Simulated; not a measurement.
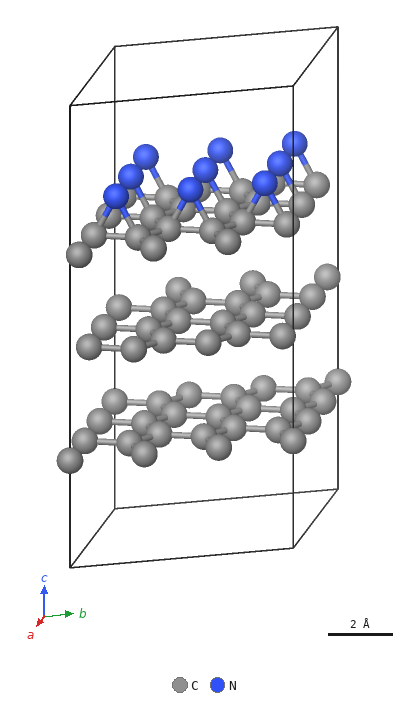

**Figure 1.** The structure (ball-and-stick view of the 3 × 3 repeat of the cell, with the vacuum cut short, seen slightly off an axis).

**C6N: single-point calculation**

C6N (slab, 7 atoms in the cell), computed with DFT, PBE, dispersion d3bj, plane waves, PAW, no spin polarisation.

The structure derives from an entry of the Crystallography Open Database.

**The input**
```yaml
crystal:
  lattice:
    - [2.4649796689, 0.0, 0.0]
    - [-1.2324898345, 2.1347350131, 0.0]
    - [0.0, 0.0, 25.7384333923]
  atoms:
    - { symbol: C, position: [0.0, 0.0, 0.330245439] }
    - { symbol: C, position: [0.3333333333, 0.6666666667, 0.3302454299] }
    - { symbol: C, position: [-0.0791694354, -0.1583388708, 0.4615301011] }
    - { symbol: C, position: [0.5876061014, 0.1752122027, 0.4615435043] }
    - { symbol: C, position: [0.0684703642, 0.1369407284, 0.5896296104] }
    - { symbol: C, position: [0.3966638277, 0.7933276553, 0.589537943] }
    - { symbol: "N", position: [0.2324405606, 0.4648811212, 0.6399131319] }
basis:
  ecutwfc: 420
kpoints:
  mp_grid: { grid: [12, 12, 1] }
hamiltonian:
  xc: pbe
  dispersion: d3bj
scf:
  occupations: { method: gaussian, width: 0.1 }
  convergence: { dr2_threshold: 1.0e-05 }
output:
  forces: true
  eigenvalues: true
efield:
  axis: 3
  dipole_correction: true
  ramp_width: 0.04
```

Hardware: 1 thread of Intel Xeon @ 2.50GHz (Skylake/Cascade Lake), 189 GiB of memory available, shared host.

Run as:
```bash
dft run input.yaml --threads 1 --pin off --max-ram 2560MiB --backend cpu --events-out ev --progress --plain --runs-dir out
```

**Output**
```
Warning: scf.convergence.dr2_threshold = 1e-5 eV is looser than this run's default, which is 1e-7 eV or tighter. The error in the forces grows as the threshold's square root, so leave the key out unless less accurate forces are enough
Engine: dft, x86_64-unknown-linux-gnu
Pseudopotentials: kind: paw
Pseudopotential: C, paw, valence charge 4, recommended cutoff 420 eV (normal), C.paw
Pseudopotential: N, paw, valence charge 5, recommended cutoff 420 eV (normal), N.paw
Functional definition: PBE
  parameter kappa = 0.804
  parameter beta = 0.06672455060314922
  exchange = pbe_x(kappa = kappa, mu = beta*pi^2/3)
  correlation = pbe_c(beta = beta)
Crystal: 7 atoms, lattice volume = 135.438 Å³
Basis set: ecut = 420 eV, 2553 PW (Γ), exchange–correlation on 36×36×360 points (8 copies of the dense FFT grid, shifted against one another)
Bands: 22, of which v1, the nominal top of the filled ones, is band 15 counted from 1 (14 counted from 0)
Symmetry: 2 space group operations
Space group: Cm (ITA 8), of the structure as read, at distance tolerance 5.1e-5 Å
k-points: 43 of 144 (time reversal used)
Non-local potential: C, projectors of the file, l = 0: 2, l = 1: 2, l = 2: 1
Non-local potential: N, projectors of the file, l = 0: 2, l = 1: 2, l = 2: 1
PAW form: soft (Blöchl's): semilocal exchange-correlation on the pseudo side does not see the compensation charge
PAW one-centre angular grid: C, 110 points (default); XC on 64 Gauss nodes
PAW one-centre angular grid: N, 110 points (default); XC on 64 Gauss nodes
Initial density: superposition of atomic densities (neutral atoms: chi_scale 0, normalization atom), corrected by the library's trained network
Initial wavefunctions: pseudopotential atomic-orbital guess
Functional: x = pbe(κ = 0.804, μ = 0.2195149727645171), c = pbe(β = 0.06672455060314922)
SCF iter   1: F=—  HF=-1886.151028 eV  |F-HF|=—  |Δ(HF+E_count)|=         —  Δρ=1.66e-2  dr2=2.50e0  ethr=1.77e-3  p=-0.072 e·Å  D=-9.60e-2 V/Å  ΔV_dip=2.47 eV  dr2_dipole=1.04e0  V_vac-E_F(+/−)=8.23/5.75 eV  ⟨swp⟩=9.2  Hψ=6321  notcnv=0  defer=4
efield: sawtooth ramp at fractional position 0.9651 (placed from the atoms, in the widest stretch of the axis that holds none; the zero of the levels goes with the place), width 0.0400; the density the first Hamiltonian is built on has a dipole p = -0.072 e·Å; the dipole correction subtracts the counter field D = -9.60e-2 V/Å, which shifts the + side's vacuum level by +2.47 eV against the − side's; the planar-averaged density in the ramp window peaks in size at 3.3e-5 e/Å³
preconditioner: auto → LDOS  [metal: Δε(μ)=0.070 eV  Ē_g=15.615 eV  σ=0.100 eV  W_gap=0.35  n_scr=16 (ndim 8)  ℏωp=17.2 eV  f_vac=0.563  D(μ)=1.13/eV (n_scr^D=10)  β→1.0]
SCF iter   2: F=—  HF=-1886.041224 eV  |F-HF|=—  |Δ(HF+E_count)|=   1.10e-1  Δρ=7.44e-3  dr2=1.72e-1  ethr=1.77e-3  p=-0.091 e·Å  D=-1.22e-1 V/Å  ΔV_dip=3.14 eV  dr2_dipole=6.72e-3  V_vac-E_F(+/−)=8.03/4.89 eV  ⟨swp⟩=2.8  Hψ=1873  notcnv=0  defer=131
SCF iter   3: F=—  HF=-1886.098095 eV  |F-HF|=—  |Δ(HF+E_count)|=   5.69e-2  Δρ=9.15e-3  dr2=1.52e0  ethr=5.94e-4  p=-0.162 e·Å  D=-2.17e-1 V/Å  ΔV_dip=5.59 eV  dr2_dipole=6.87e-1  V_vac-E_F(+/−)=8.15/2.56 eV  ⟨swp⟩=3.3  Hψ=2008  notcnv=0  defer=112  recentre
SCF iter   4: F=—  HF=-1886.011641 eV  |F-HF|=—  |Δ(HF+E_count)|=   8.65e-2  Δρ=1.20e-3  dr2=3.05e-2  ethr=5.94e-4  p=-0.106 e·Å  D=-1.42e-1 V/Å  ΔV_dip=3.66 eV  dr2_dipole=1.19e-2  V_vac-E_F(+/−)=8.04/4.39 eV  ⟨swp⟩=2.6  Hψ=1753  notcnv=0  defer=116
SCF iter   5: F=—  HF=-1886.010783 eV  |F-HF|=—  |Δ(HF+E_count)|=   8.58e-4  Δρ=9.34e-4  dr2=4.42e-3  ethr=1.05e-4  p=-0.111 e·Å  D=-1.48e-1 V/Å  ΔV_dip=3.81 eV  dr2_dipole=1.20e-3  V_vac-E_F(+/−)=8.07/4.26 eV  ⟨swp⟩=1.5  Hψ=1334  notcnv=0  defer=114
SCF iter   6: F=—  HF=-1886.010507 eV  |F-HF|=—  |Δ(HF+E_count)|=   2.76e-4  Δρ=3.67e-4  dr2=1.04e-3  ethr=1.53e-5  p=-0.112 e·Å  D=-1.49e-1 V/Å  ΔV_dip=3.84 eV  dr2_dipole=4.43e-4  V_vac-E_F(+/−)=8.07/4.23 eV  ⟨swp⟩=2.0  Hψ=1079  notcnv=0  defer=114
SCF iter   7: F=—  HF=-1886.010469 eV  |F-HF|=—  |Δ(HF+E_count)|=   3.82e-5  Δρ=1.61e-4  dr2=8.21e-5  ethr=3.58e-6  p=-0.111 e·Å  D=-1.48e-1 V/Å  ΔV_dip=3.82 eV  dr2_dipole=2.96e-5  V_vac-E_F(+/−)=8.07/4.25 eV  ⟨swp⟩=1.5  Hψ=944  notcnv=0  defer=114
iter 8 met the thresholds in force, and the SCF goes on: an eigenvalue changes by 40.40 meV, over its tolerance of 11.00 meV (output.eigenvalues, Limitations)
SCF iter   8: F=-1886.010471 eV  HF=-1886.010471 eV  |F-HF|=1.43e-7  |Δ(HF+E_count)|=   1.74e-6  Δρ=5.11e-5  dr2=4.67e-6  ethr=3.45e-8  p=-0.111 e·Å  D=-1.48e-1 V/Å  ΔV_dip=3.81 eV  dr2_dipole=9.22e-7  V_vac-E_F(+/−)=8.07/4.25 eV  ⟨swp⟩=15.9  Hψ=6646  notcnv=0
iter 9 met the thresholds in force, and the SCF goes on: an eigenvalue changes by 11.14 meV, over its tolerance of 10.94 meV (output.eigenvalues, Limitations)
SCF iter   9: F=-1886.010474 eV  HF=-1886.010474 eV  |F-HF|=5.29e-8  |Δ(HF+E_count)|=   3.23e-6  Δρ=1.74e-5  dr2=8.55e-7  ethr=1.61e-8  p=-0.111 e·Å  D=-1.48e-1 V/Å  ΔV_dip=3.81 eV  dr2_dipole=2.63e-7  V_vac-E_F(+/−)=8.07/4.25 eV  ⟨swp⟩=7.9  Hψ=4525  notcnv=0
Mixer restart at iter 9: flushing history
SCF iter  10: F=-1886.009785 eV  HF=-1886.010499 eV  |F-HF|=7.13e-4  |Δ(HF+E_count)|=   2.46e-5  Δρ=1.73e-4  dr2=4.86e-4  ethr=2.95e-9  p=-0.110 e·Å  D=-1.47e-1 V/Å  ΔV_dip=3.79 eV  dr2_dipole=2.35e-4  V_vac-E_F(+/−)=8.06/4.27 eV  ⟨swp⟩=3.0  Hψ=1711  notcnv=0  κ⁻¹=1.0e0(r=1)
iter 11 met the thresholds in force, and the SCF goes on: an eigenvalue changes by 13.80 meV, over its tolerance of 11.00 meV (output.eigenvalues, Limitations)
SCF iter  11: F=-1886.010473 eV  HF=-1886.010475 eV  |F-HF|=2.18e-6  |Δ(HF+E_count)|=   2.34e-5  Δρ=2.18e-5  dr2=2.01e-6  ethr=2.95e-9  p=-0.111 e·Å  D=-1.48e-1 V/Å  ΔV_dip=3.81 eV  dr2_dipole=3.13e-7  V_vac-E_F(+/−)=8.07/4.25 eV  ⟨swp⟩=6.5  Hψ=4372  notcnv=0  κ⁻¹=8.7e-4(r=2)
SCF iter  12: F=-1886.010474 eV  HF=-1886.010475 eV  |F-HF|=6.14e-7  |Δ(HF+E_count)|=   2.34e-7  Δρ=8.54e-6  dr2=6.33e-7  ethr=2.95e-9  p=-0.111 e·Å  D=-1.48e-1 V/Å  ΔV_dip=3.81 eV  dr2_dipole=2.22e-10  V_vac-E_F(+/−)=8.07/4.26 eV  ⟨swp⟩=3.6  Hψ=3492  notcnv=0
SCF 1 converged in 12 iterations: F = -1886.010474 eV  dr2 = 6.33e-7
  greatest PAW one-centre occupation: 0.850 electrons in one spin orbital (limit 2), on the N atom at site 6 (counted from 0), in its partial waves of l = 0
```

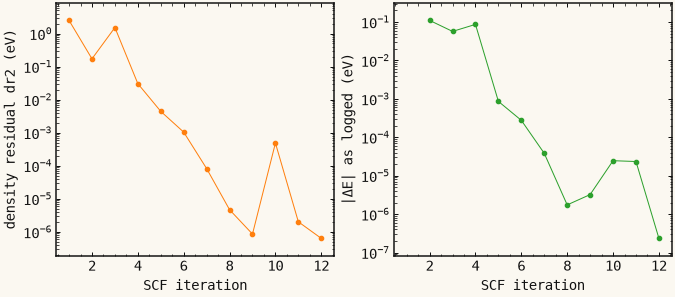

**Figure 2.** Convergence of the self-consistent field: density residual dr2 and size of the energy change against the SCF iteration. The residual falls unevenly and jumps up by a factor of two or more 2 times on the way down.

```
SCF converged after 12 iterations
an eigenvalue changed by more than its tolerance at an iteration that met the thresholds in force, so the SCF went on 3 times, its first undamped step at iteration 9: the last check found none over its tolerance
Free energy (F): -1886.010474 eV
Harris-Foulkes:  -1886.010475 eV  (|F-HF|=6.14e-7)
Internal energy: -1886.005520 eV  (E = F + TS)
E sigma→0 (E₀):  -1886.007997 eV
Entropy (-TS):   -0.004954 eV (-0.708 meV/atom)
Fermi energy:    -0.439988 eV
Dipole field:    D = -0.148201 V/Å  (p = -0.110925 e·Å, saw-weighted, corrected)
Work function:   Φ+ = 8.0679 eV   Φ− = 4.2535 eV
Levels:          The Fermi level and band energies are counted from a zero that moves with the ramp; work functions are not
--- Per-component energies (eV) ---
  E_band       = -274.478357
  E_kinetic    = 682.485452
  E_local      = -22821.464491  (includes V_loc(G=0)·N_el)
  E_nonlocal   = 212.194653
  E_hartree    = 11073.157982
  E_xc         = -349.712271
  E_vxc        = -435.113977  (∫ρ·V_xc dr)
  E_paw        = -722.901221  (= ΣΔE_a)
  E_vpaw       = -59.540698  (= ΣTr[D̂ρ^β])
  E_aug_tail   = 0.000128  (compensation charges beyond the density's cutoff)
  E_efield     = 0.008220  (sawtooth field / dipole correction)
  E_vefield    = 0.715230  (∫n·V_field dr)
  E_ewald      = 10041.142108
  E_disp       = -0.916080  (pairwise vdW)
  E_smearing   = -0.004954  (= −TS)
  E_closure    = 0.000000  (closes the sum)
  Σ components = -1886.010474   (vs F -1886.010474, Δ=0.00e0)
--- Forces (eV/Å), atoms counted from 1 ---
  atom   1  C     -0.00000000     0.00558234     0.00936703
  atom   2  C      0.00000000    -0.00850959    -0.00733324
  atom   3  C      0.00000000    -0.00052420    -0.00670094
  atom   4  C     -0.00000000     0.00136278     0.00073188
  atom   5  C      0.00000000    -0.01628447    -0.00285418
  atom   6  C     -0.00000000     0.00969573     0.02810957
  atom   7  N     -0.00000000     0.00867694    -0.02128050
  max |Σ_I F_I| component: 3.96e-5 eV/Å
--- Band table (eV; the first three rows and the last of 43) ---
  k-point 0: bands = ["-23.6427", "-20.0649", "-19.9201", "-14.4157", "-8.5683", "-7.6493", "-6.5403", "-4.7366", "-3.6843", "-3.5145", "-3.5040", "-3.4885", "-3.4853", "-0.8568", "0.5968", "3.1085", "4.2236", "4.7249", "6.0953", "7.0483", "7.5788", "7.8484"]
  k-point 1: bands = ["-23.4838", "-19.9001", "-19.7567", "-14.2748", "-8.3703", "-7.4583", "-6.8115", "-5.1557", "-4.2390", "-4.1678", "-4.1394", "-3.8452", "-3.8241", "-0.7115", "0.9910", "3.3250", "4.3160", "4.9007", "6.2116", "7.1747", "7.6503", "7.9148"]
  k-point 2: bands = ["-23.0122", "-19.4076", "-19.2684", "-13.8848", "-8.1467", "-7.7809", "-6.8870", "-5.8127", "-5.7747", "-5.3448", "-5.2170", "-4.6426", "-4.6178", "-0.9602", "1.5571", "3.9577", "4.5221", "5.5010", "6.5770", "7.5160", "7.8592", "7.9300"]
  k-point 42: bands = ["-20.1635", "-15.7606", "-15.6541", "-12.9420", "-11.8804", "-11.0288", "-10.9648", "-9.4585", "-9.4046", "-9.2527", "-3.6107", "-3.3872", "-3.1172", "-2.7583", "-2.0178", "2.0935", "2.5789", "6.4158", "7.7109", "8.9894", "10.1501", "10.6668"]
```

**Results in brief**

```tsv
quantity	value
outcome	converged
electrons treated	29
free energy	−1886.0105 eV
Fermi energy	−0.440 eV
gap on the k-point mesh	none (metallic)
largest force (length of the vector)	0.030 eV/Å
wall time	39 s
peak memory	0.39 GiB
```

**Notes**

Settings chosen away from the usual ones: scf.convergence.dr2_threshold set to 1e-05. These settings are looser than, or depart from, a standard set-up, so the numbers are not reference values for this system. The program warns: the SCF threshold is loose for the printed forces. The cell holds an odd number of electrons but the run has no spin polarisation, so it comes out as a metal.
